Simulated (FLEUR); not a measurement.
**Energy of Pd along an even scaling of the cell**

System: Pd (Fm-3m, 1 atom in the cell).
Method: Kohn-Sham DFT of a periodic cell, PBE, all-electron, no spin polarisation (FLEUR MaX-R8.1 (later development tree)).

The 7 runs differ only in the geometry, by an even scaling of the cell at fixed fractional positions. The structure derives from an entry of the Crystallography Open Database.

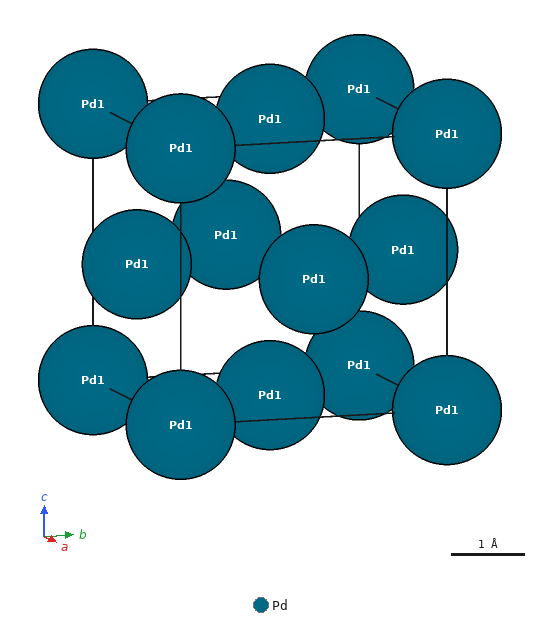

Figure 1. The structure of run 4 (spheres-only view of the cell 4 times as large as that of the calculation, set on its symmetry axes, seen slightly off an axis; atoms are numbered from 1 in the order of the input).

**Input of run 4**
```
<?xml version="1.0" encoding="UTF-8" standalone="no"?>
<fleurInput fleurInputVersion="0.39">
   <comment>
      Pd                                                                                                  
   </comment>
   <calculationSetup>
      <cutoffs Kmax="4.15" Gmax="12.9" GmaxXC="12.9" numbands="0"/>
      <scfLoop itmax="60" minDistance="0.00001" maxIterBroyd="15" imix="Anderson" alpha="0.05" precondParam="0.0" spinf="2.0" sdNocoIR="T"/>
      <coreElectrons ctail="T" frcor="F" kcrel="0" coretail_lmax="0"/>
      <xcFunctional name="pbe" relativisticCorrections="F"/>
      <magnetism jspins="1"/>
      <soc l_soc="F" theta="0.0" phi="0.0" spav="F"/>
      <expertModes spex="0" secvar="F"/>
      <geometryOptimization l_f="T" forcealpha="1.0" forcemix="BFGS" epsdisp="0.0005" epsforce="0.0002"/>
      <ldaU l_linMix="F" mixParam="0.05" spinf="1.0"/>
   </calculationSetup>
   <cell>
      <bzIntegration valenceElectrons="18.0" mode="hist" fermiSmearingEnergy="0.00183747">
         <kPointListSelection listName="default-1"/>
         <!-- k-points included here -->
         <xi:include xmlns:xi="http://www.w3.org/2001/XInclude" href="kpts.xml"> </xi:include>
      </bzIntegration>
      <!-- symmetry operations included here -->
      <xi:include xmlns:xi="http://www.w3.org/2001/XInclude" href="sym.xml"> </xi:include>
      <bulkLattice scale="1.0">
         <bravaisMatrix>
            <row-1>    0.0000000000000000     3.6783519015338997     3.6783519015338997</row-1>
            <row-2>    3.6783519015338997     0.0000000000000000     3.6783519015338997</row-2>
            <row-3>    3.6783519015338997     3.6783519015338997     0.0000000000000000</row-3>
         </bravaisMatrix>
      </bulkLattice>
   </cell>
   <atomSpecies>
      <species name="Palladium (Pd)" element="Pd" atomicNumber="46">
         <mtSphere radius="2.36" gridPoints="797" logIncrement="0.016"/>
         <atomicCutoffs lmax="10" lnonsphr="8"/>
         <electronConfig flipSpins="F">
            <coreConfig>(1s1/2) (2s1/2) (2p1/2) (2p3/2) (3s1/2) (3p1/2) (3p3/2) (3d3/2) (3d5/2)</coreConfig>
            <valenceConfig>(4s1/2) (4p1/2) (4p3/2) (5s1/2) (4d3/2) (4d5/2)</valenceConfig>
            <stateOccupation state="(5s1/2)" spinUp="0.500000" spinDown="0.500000"/>
            <stateOccupation state="(4d3/2)" spinUp="1.800000" spinDown="1.800000"/>
            <stateOccupation state="(4d5/2)" spinUp="2.700000" spinDown="2.700000"/>
         </electronConfig>
         <energyParameters s="5" p="5" d="4" f="4"/>
         <lo type="SCLO" l="0" n="4" eDeriv="0"/>
         <lo type="SCLO" l="1" n="4" eDeriv="0"/>
         <lo type="SCLO" l="1" n="4" eDeriv="1"/>
         <lo type="SCLO" l="2" n="4" eDeriv="2"/>
         <lo type="SCLO" l="3" n="4" eDeriv="2"/>
      </species>
   </atomSpecies>
   <atomGroups>
      <atomGroup species="Palladium (Pd)">
         <relPos label="                   1">.0000000000 .0000000000 .0000000000</relPos>
         <force calculate="T" relaxXYZ="TTT"/>
      </atomGroup>
   </atomGroups>
   <output dos="F" band="F" slice="F">
      <checks vchk="F" cdinf="F"/>
      <bandDOS minEnergy="-.5*Htr" maxEnergy="0.5*Htr" sigma="0.015" storeEVData="T"/>
      <vacuumDOS vacdos="F" integ="F" star="F" nstars="0" locx1="0.0" locy1="0.0" locx2="0.0" locy2="0.0" nstm="0" tworkf="0.0"/>
      <unfoldingBand unfoldBand="F" supercellX="1" supercellY="1" supercellZ="1"/>
      <plotting iplot="0" polar="F">
         <plot TwoD="T" vec1="  1.0  0.0  0.0" vec2="  0.0  1.0  0.0" vec3="  0.0  0.0  1.0" zero="  0.0  0.0  0.0" file="plot"/>
      </plotting>
      <chargeDensitySlicing numkpt="0" minEigenval="0.0" maxEigenval="0.0" nnne="0" pallst="F"/>
      <specialOutput eonly="F"/>
      <moessbauerParams electricFieldGradient="T" isomerShift="T" coreHyperfine="T" valenceHyperfine="T"/>
      <magneticCircularDichroism mcd="F" energyLo="-10.0" energyUp="0.0"/>
   </output>
  <!-- We include the file relax.xml here to enable relaxations (see documentation) -->
  <xi:include xmlns:xi="http://www.w3.org/2001/XInclude" href="relax.xml"> <xi:fallback/> </xi:include>
</fleurInput>
```

Command:
```bash
inpgen -f crystal.txt -profile fastHighL; fleur_MPI
```

Run 2 has the same physical settings and fractional positions; its lattice vectors (Å) are:
```
   0.000000    1.920193    1.920193
   1.920193    0.000000    1.920193
   1.920193    1.920193    0.000000
```

**Results, with one run withheld**

| run | volume per atom (Å³) | free energy per atom, from the lowest run given (meV) |
| --- | --- | --- |
| 1 | 13.865 | 87.49 |
| 2 | 14.160 | ? |
| 3 | 14.455 | 27.72 |
| 4 | 14.750 | 11.16 |
| 5 | 15.045 | 2.12 |
| 6 | 15.340 | 0.00 |
| 7 | 15.635 | 3.66 |

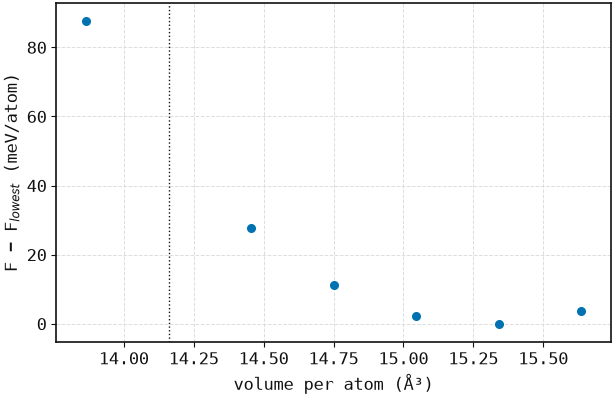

Figure 2. Free energy per atom of the runs given; the dotted line marks run 2.

Estimate the energy of run 2 from the others.

A cubic polynomial in V^(−2/3) (the Birch–Murnaghan form), fitted to the 6 runs given, misses them by at most 0.06 meV per atom. With x = V^(−2/3) − 0.16568 Å⁻², it reads F = 8.0648 + 4839.1 x + 7.2311e+05 x² + 2.4322e+06 x³ (meV per atom). At run 2 it gives 52.79 meV per atom, and the run itself gives 52.60. The fit has its minimum at 15.298 Å³ per atom, where V d²F/dV² gives 171 GPa: the bulk modulus at this level, since symmetry fixes the shape and the positions.

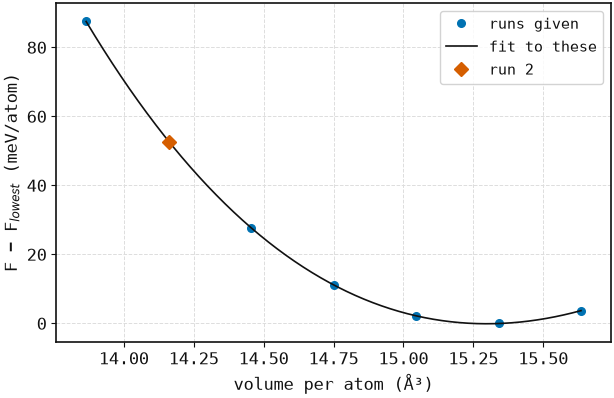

Figure 3. The fit and the withheld run.

**Output (run 2)**
```
Welcome to FLEUR        (www.flapw.de)
      MaX-Release 8.1          (www.max-centre.eu)

 ========== k-point set info ==========
 Selected k-point list: default-1
 k-point list type: mesh
 12 x 12 x 12
 Number of k points: 72

 ------------Calculation Setup---------------------------
 Number of MPI-tasks      :            1
 Number of PE/node        :            1
 Number of OMP-threads    :            1
 Most efficient MPI parallelization for:
           1           2           3           4           6           8           9          12          18          24          36          72
 Additional eigenvalue parallelization possible
 Number of basis functions:          160
 Approximate size of matrices (H+S) per k-point:         0.000 GB
 --------------------------------------------------------

 Iteration:     1   Distance:      13.54174325 me/bohr^3

 Iteration:     2   Distance:      11.79020348 me/bohr^3

 Iteration:     3   Distance:       4.61005587 me/bohr^3

 Iteration:     4   Distance:       1.19099184 me/bohr^3

 Iteration:     5   Distance:       0.81311560 me/bohr^3

 Iteration:     6   Distance:       0.33504871 me/bohr^3

 Iteration:     7   Distance:       0.14742496 me/bohr^3

 Iteration:     8   Distance:       0.01204441 me/bohr^3

 Iteration:     9   Distance:       0.00758878 me/bohr^3

 Iteration:    10   Distance:       0.00118293 me/bohr^3

 Iteration:    11   Distance:       0.00072066 me/bohr^3

 Iteration:    12   Distance:       0.00007181 me/bohr^3

 Iteration:    13   Distance:       0.00000146 me/bohr^3

 ********************************************************************
 Run finished successfully
 Stop message:
   all done
 ********************************************************************
```

Wall times: PBE equation of state (6 runs), 6 to 7 s each; PBE single point, 12 s. They ran on one thread of AMD EPYC 9R45 (Zen 5). This isn't a like-for-like benchmark. The hosts were shared, so the times are rough.
